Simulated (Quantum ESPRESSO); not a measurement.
**BeS (F-43m): phonons against volume**

Wanted: mode Grüneisen parameters of BeS and a free-energy fit over volumes.

Measurements to reproduce:
- heat capacity C_P per formula unit 34.2 J/mol/K and bulk modulus 105 GPa near room temperature (given in “High-Throughput Prediction of Finite-Temperature Properties using the Quasi-Harmonic Approximation”, 2016, arXiv:1603.06924)

Calculated with Quantum ESPRESSO 7.5; DFT PBE, scalar-relativistic, plane waves, GBRV ultrasoft pseudopotentials.

The database entry behind the starting cell differs from later determinations by our own check (0.1 to 0.3 % short, probably kX units), so it need not match the best structure at ambient conditions.

### Step 1. Starting point

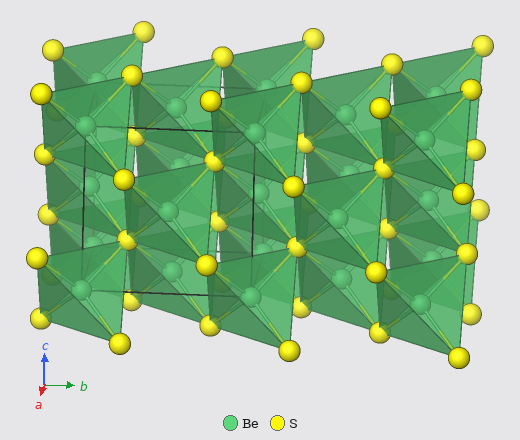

Start, viewed slightly off an axis; beryllium green, sulfur yellow. 1×2×1 cells are drawn. This picture shows the conventional cell, with its axes. Some periodic images of atoms are drawn too.

### Step 2. A first coarse run

A cheap single point shows whether the cell is a metal or an insulator and how far it is from rest; that sets the k-mesh and the occupations of what follows.

Contents of probe.in:

```
 &control
    calculation='scf',
    prefix='x',
    outdir='./tmp',
    pseudo_dir='./pseudo',
    tprnfor=.true.,
    tstress=.true.,
    verbosity='high',
 /
 &system
    ibrav=0,
    nat=2,
    ntyp=2,
    ecutwfc=45.0,
    ecutrho=270.0,
    occupations='smearing',
    smearing='gaussian',
    degauss=0.01,
 /
 &electrons
    conv_thr=1.0d-07,
    mixing_beta=0.7,
    electron_maxstep=100,
 /
ATOMIC_SPECIES
 Be      9.0122  Be.upf
 S      32.0600  S.upf
CELL_PARAMETERS angstrom
     0.000000000    2.425000000    2.425000000
     2.425000000    0.000000000    2.425000000
     2.425000000    2.425000000    0.000000000
ATOMIC_POSITIONS crystal
 Be     0.000000000   0.000000000   0.000000000
 S      0.250000000   0.250000000   0.250000000
K_POINTS automatic
 6 6 6 0 0 0
```

Launch:

```
OMP_NUM_THREADS=1 mpirun -n 4 pw.x -nk 4 -in probe.in > probe.out
```

The program printed:

```text
Program PWSCF v.7.5

     This program is part of the open-source Quantum ESPRESSO suite
     for quantum simulation of materials; please cite
         "P. Giannozzi et al., J. Phys.:Condens. Matter 21 395502 (2009);
         "P. Giannozzi et al., J. Phys.:Condens. Matter 29 465901 (2017);
         "P. Giannozzi et al., J. Chem. Phys. 152 154105 (2020);
     in publications or presentations arising from this work. More details at

     Message from routine setup:
     using ibrav=0 with symmetry is DISCOURAGED, use correct ibrav instead

     G-vector sticks info
     --------------------
     sticks:   dense  smooth     PW     G-vecs:    dense   smooth      PW
     Sum         769     511    163                14331     7799    1411

     Using Slab Decomposition

     bravais-lattice index     =            0
     lattice parameter (alat)  =       6.4808  a.u.
     unit-cell volume          =     192.4695 (a.u.)^3
     number of atoms/cell      =            2
     number of atomic types    =            2
     number of electrons       =        10.00
     number of Kohn-Sham states=            9
     kinetic-energy cutoff     =      45.0000  Ry
     charge density cutoff     =     270.0000  Ry
     scf convergence threshold =      1.0E-07
     mixing beta               =       0.7000
     number of iterations used =            8  plain     mixing
     Exchange-correlation=  SLA  PW   PBX  PBC
                           (   1   4   3   4   0   0   0)

     celldm(1)=   6.480755  celldm(2)=   0.000000  celldm(3)=   0.000000
     celldm(4)=   0.000000  celldm(5)=   0.000000  celldm(6)=   0.000000

     crystal axes: (cart. coord. in units of alat)
               a(1) = (   0.000000   0.707107   0.707107 )
               a(2) = (   0.707107   0.000000   0.707107 )
               a(3) = (   0.707107   0.707107   0.000000 )

     reciprocal axes: (cart. coord. in units 2 pi/alat)
               b(1) = ( -0.707107  0.707107  0.707107 )
               b(2) = (  0.707107 -0.707107  0.707107 )
               b(3) = (  0.707107  0.707107 -0.707107 )

     PseudoPot. # 1 for Be read from file:
     ./pseudo/Be.upf
     Pseudo is Ultrasoft, Zval =  4.0
     Using radial grid of  769 points,  6 beta functions with:
                l(1) =   0
                l(2) =   0
                l(3) =   0
                l(4) =   1
                l(5) =   1
                l(6) =   2
     Q(r) pseudized with 10 coefficients,  rinner =    1.000   1.000   1.000
                                                       1.000   1.000

     PseudoPot. # 2 for S  read from file:
     ./pseudo/S.upf
     Pseudo is Ultrasoft + core correction, Zval =  6.0
     Using radial grid of  907 points,  6 beta functions with:
                l(1) =   0
                l(2) =   0
                l(3) =   1
                l(4) =   1
                l(5) =   2
                l(6) =   2
     Q(r) pseudized with  8 coefficients,  rinner =    1.300   1.300   1.300
                                                       1.300   1.300

     atomic species   valence    mass     pseudopotential
     Be                4.00     9.01220     Be( 1.00)
     S                 6.00    32.06000     S ( 1.00)

     24 Sym. Ops. (no inversion) found

                                    s                        frac. trans.

      isym =  1     identity

 cryst.   s( 1) = (     1          0          0      )
                  (     0          1          0      )
                  (     0          0          1      )

 cart.    s( 1) = (  1.0000000 -0.0000000  0.0000000 )
                  ( -0.0000000  1.0000000  0.0000000 )
                  ( -0.0000000  0.0000000  1.0000000 )

      isym =  2     180 deg rotation - cart. axis [0,0,1]

 cryst.   s( 2) = (     0          1         -1      )
                  (     1          0         -1      )
                  (     0          0         -1      )

 cart.    s( 2) = ( -1.0000000  0.0000000  0.0000000 )
                  (  0.0000000 -1.0000000  0.0000000 )
                  (  0.0000000 -0.0000000  1.0000000 )

      isym =  3     180 deg rotation - cart. axis [0,1,0]

 cryst.   s( 3) = (     0         -1          1      )
                  (     0         -1          0      )
                  (     1         -1          0      )

 cart.    s( 3) = ( -1.0000000 -0.0000000 -0.0000000 )
                  (  0.0000000  1.0000000 -0.0000000 )
                  (  0.0000000  0.0000000 -1.0000000 )

      isym =  4     180 deg rotation - cart. axis [1,0,0]

 cryst.   s( 4) = (    -1          0          0      )
                  (    -1          0          1      )
                  (    -1          1          0      )

 cart.    s( 4) = (  1.0000000  0.0000000 -0.0000000 )
                  ( -0.0000000 -1.0000000 -0.0000000 )
                  ( -0.0000000 -0.0000000 -1.0000000 )

      isym =  5     120 deg rotation - cart. axis [-1,-1,-1]

 cryst.   s( 5) = (     0          0          1      )
[...]
cart.    s( 5) = (  0.0000000  1.0000000 -0.0000000 )
[...]
isym =  6     120 deg rotation - cart. axis [-1,1,1]

 cryst.   s( 6) = (     1         -1          0      )
[...]
cart.    s( 6) = ( -0.0000000 -1.0000000 -0.0000000 )
[...]
isym =  7     120 deg rotation - cart. axis [1,1,-1]

 cryst.   s( 7) = (    -1          1          0      )
[...]
cart.    s( 7) = ( -0.0000000  1.0000000  0.0000000 )
[...]
isym =  8     120 deg rotation - cart. axis [1,-1,1]

 cryst.   s( 8) = (     0          0         -1      )
[...]
cart.    s( 8) = (  0.0000000 -1.0000000  0.0000000 )
[...]
isym =  9     120 deg rotation - cart. axis [1,1,1]

 cryst.   s( 9) = (     0          1          0      )
[...]
cart.    s( 9) = ( -0.0000000  0.0000000  1.0000000 )
[...]
isym = 10     120 deg rotation - cart. axis [-1,1,-1]

 cryst.   s(10) = (    -1          0          1      )
[...]
cart.    s(10) = (  0.0000000 -0.0000000  1.0000000 )
[...]
isym = 11     120 deg rotation - cart. axis [1,-1,-1]

 cryst.   s(11) = (     1          0         -1      )
[...]
cart.    s(11) = (  0.0000000  0.0000000 -1.0000000 )
[...]
isym = 12     120 deg rotation - cart. axis [-1,-1,1]

 cryst.   s(12) = (     0         -1          0      )
[...]
cart.    s(12) = ( -0.0000000 -0.0000000 -1.0000000 )
[...]
13.3755

     occupation numbers
     1.0000   1.0000   1.0000   1.0000   1.0000   0.0000   0.0000   0.0000
     0.0000

          k = 0.2357 0.2357-0.2357 (   968 PWs)   bands (ev):

   -93.2904  -7.0943   0.9538   4.6813   4.6813  11.0260  12.1552  12.1552
    15.9093

     occupation numbers
     1.0000   1.0000   1.0000   1.0000   1.0000   0.0000   0.0000   0.0000
     0.0000

          k =-0.3536-0.3536 0.3536 (   978 PWs)   bands (ev):

   -93.2904  -6.5704  -0.2728   4.4767   4.4767  10.9861  12.0560  12.0560
    16.7266

     occupation numbers
     1.0000   1.0000   1.0000   1.0000   1.0000   0.0000   0.0000   0.0000
     0.0000

          k = 0.2357 0.0000-0.0000 (   966 PWs)   bands (ev):

   -93.2904  -7.7651   3.9769   4.5805   4.5805  10.4944  12.7385  12.7385
    12.7818

     occupation numbers
     1.0000   1.0000   1.0000   1.0000   1.0000   0.0000   0.0000   0.0000
     0.0000

          k = 0.3536 0.1179-0.1179 (   981 PWs)   bands (ev):

   -93.2904  -7.1372   1.8288   4.0288   4.0609  10.6629  12.9654  13.2697
    13.6352

     occupation numbers
     1.0000   1.0000   1.0000   1.0000   1.0000   0.0000   0.0000   0.0000
     0.0000

          k =-0.2357-0.4714 0.4714 (   992 PWs)   bands (ev):

   -93.2904  -6.4597   0.1756   3.3734   3.9681  10.9019  12.9116  13.3469
    15.3504

     occupation numbers
     1.0000   1.0000   1.0000   1.0000   1.0000   0.0000   0.0000   0.0000
     0.0000

          k =-0.1179-0.3536 0.3536 (   975 PWs)   bands (ev):

   -93.2903  -6.6402   0.5639   3.1003   4.4152  11.4210  12.8378  12.9053
    15.7448

     occupation numbers
     1.0000   1.0000   1.0000   1.0000   1.0000   0.0000   0.0000   0.0000
     0.0000

          k = 0.0000-0.2357 0.2357 (   975 PWs)   bands (ev):

[...]
occupation numbers
[...]
k = 0.4714 0.0000-0.0000 (  1002 PWs)   bands (ev):

[...]
occupation numbers
[...]
k =-0.1179-0.5893 0.5893 (   987 PWs)   bands (ev):

[...]
occupation numbers
[...]
k =-0.0000-0.4714 0.4714 (   981 PWs)   bands (ev):

[...]
occupation numbers
[...]
k =-0.7071 0.0000 0.0000 (   982 PWs)   bands (ev):

   -93.2903  -6.0288   0.4970   2.8707   2.8707   8.6217  10.4224  18.2514
    18.2514

     occupation numbers
     1.0000   1.0000   1.0000   1.0000   1.0000   0.0000   0.0000   0.0000
     0.0000

          k =-0.2357-0.4714 0.7071 (   983 PWs)   bands (ev):

   -93.2903  -6.5232   1.1295   2.5225   3.6014  11.2671  12.5203  13.3183
    15.7744

     occupation numbers
     1.0000   1.0000   1.0000   1.0000   1.0000   0.0000   0.0000   0.0000
     0.0000

          k =-0.1179-0.3536 0.5893 (   988 PWs)   bands (ev):

   -93.2903  -6.1418   0.6510   2.0716   3.1258  11.6794  12.5306  14.9471
    15.7504

     occupation numbers
     1.0000   1.0000   1.0000   1.0000   1.0000   0.0000   0.0000   0.0000
     0.0000

          k =-0.7071 0.2357 0.0000 (   978 PWs)   bands (ev):

   -93.2903  -5.9879   0.9168   2.0953   2.3212  10.6544  12.1639  15.5236
    15.9512

     occupation numbers
     1.0000   1.0000   1.0000   1.0000   1.0000   0.0000   0.0000   0.0000
     0.0000

     the Fermi energy is     7.1145 ev

!    total energy              =     -52.50168258 Ry
     estimated scf accuracy    <       0.00000003 Ry
     smearing contrib. (-TS)   =      -0.00000000 Ry
     internal energy E=F+TS    =     -52.50168258 Ry

     The total energy is F=E-TS. E is the sum of the following terms:
     one-electron contribution =     -16.69411793 Ry
     hartree contribution      =       7.98731651 Ry
     xc contribution           =     -13.58205336 Ry
     ewald contribution        =     -30.21282780 Ry

     convergence has been achieved in   6 iterations

     Forces acting on atoms (cartesian axes, Ry/au):

     atom    1 type  1   force =    -0.00000000   -0.00000000   -0.00000000
     atom    2 type  2   force =     0.00000000    0.00000000    0.00000000
     The non-local contrib.  to forces
     atom    1 type  1   force =     0.00000000    0.00000000   -0.00000000
     atom    2 type  2   force =    -0.00000000    0.00000000   -0.00000000
     The ionic contribution  to forces
     atom    1 type  1   force =     0.00000000    0.00000000    0.00000000
     atom    2 type  2   force =     0.00000000   -0.00000000    0.00000000
     The local contribution  to forces
     atom    1 type  1   force =     0.00000000   -0.00000000   -0.00000000
     atom    2 type  2   force =    -0.00000000   -0.00000000   -0.00000000
     The core correction contribution to forces
     atom    1 type  1   force =     0.00000000    0.00000000    0.00000000
     atom    2 type  2   force =    -0.00000000    0.00000000   -0.00000000
     The Hubbard contrib.    to forces
     atom    1 type  1   force =     0.00000000    0.00000000    0.00000000
     atom    2 type  2   force =     0.00000000    0.00000000    0.00000000
     The SCF correction term to forces
     atom    1 type  1   force =     0.00000000   -0.00000000   -0.00000000
     atom    2 type  2   force =     0.00000000    0.00000000   -0.00000000

     Total force =     0.000000     Total SCF correction =     0.000000

     Computing stress (Cartesian axis) and pressure

          total   stress  (Ry/bohr**3)                   (kbar)     P=       16.49
   0.00011211  -0.00000000   0.00000000           16.49       -0.00        0.00
  -0.00000000   0.00011211  -0.00000000           -0.00       16.49       -0.00
  -0.00000000  -0.00000000   0.00011211           -0.00       -0.00       16.49

     kinetic stress (kbar)   5795.54     -0.00      0.00
                               -0.00   5795.54     -0.00
                                0.00     -0.00   5795.54

     local   stress (kbar)   -193.09      0.00      0.00
                                0.00   -193.09      0.00
                                0.00      0.00   -193.09

     nonloc. stress (kbar)   2653.25     -0.00      0.00
                                0.00   2653.25      0.00
                               -0.00      0.00   2653.25

     hartree stress (kbar)   2034.91      0.00      0.00
                                0.00   2034.91      0.00
                                0.00      0.00   2034.91

     exc-cor stress (kbar)    403.44     -0.00      0.00
                               -0.00    403.44      0.00
                                0.00      0.00    403.44

     corecor stress (kbar)  -2980.31      0.00      0.00
                                0.00  -2980.31      0.00
                                0.00      0.00  -2980.31

     ewald   stress (kbar)  -7697.26     -0.00     -0.00
                               -0.00  -7697.26      0.00
                               -0.00      0.00  -7697.26

     hubbard stress (kbar)      0.00      0.00      0.00
                                0.00      0.00      0.00
                                0.00      0.00      0.00

     DFT-D   stress (kbar)      0.00      0.00      0.00
[...]
XDM     stress (kbar)      0.00      0.00      0.00
[...]
dft-nl  stress (kbar)      0.00      0.00      0.00
                                0.00      0.00      0.00
                                0.00      0.00      0.00

     TS-vdW  stress (kbar)      0.00      0.00      0.00
                                0.00      0.00      0.00
                                0.00      0.00      0.00

     MDB     stress (kbar)      0.00      0.00      0.00
                                0.00      0.00      0.00
                                0.00      0.00      0.00

     3D-RISM stress (kbar)      0.00      0.00      0.00
                                0.00      0.00      0.00
                                0.00      0.00      0.00

     Writing all to output data dir ./tmp/x.save/ :
     XML data file, charge density, pseudopotentials, collected wavefunctions

   JOB DONE.
```

Elapsed: 1.9 s, on 4 MPI ranks of Arm Neoverse V1, shared host; 7.4 s of CPU time.

A gap read on the k-mesh alone can miss the band edges.

Numbers from this step:

```
volume per atom   : 14.26 Å³
pressure          : 1.649 GPa
gap on the k-mesh : 3.112 eV
```

The start is under 1.6 GPa at this level and looks like an insulator or semiconductor on this mesh.

[end of part 1 of 8]

[Logs are printed without paths, hosts, clocks, repeated set-up lines and the standing remarks that a program may print on its own settings, such as how far it seeks lower states.]

[Hosts, paths, dates, database ids (printed as entryN), source tags and the programs' standing remarks are cut or masked in the printed files.]

[A step with changed settings may run another functional than the one named; its input shows which.]

[Of the runs on displaced cells, only some may be shown.]
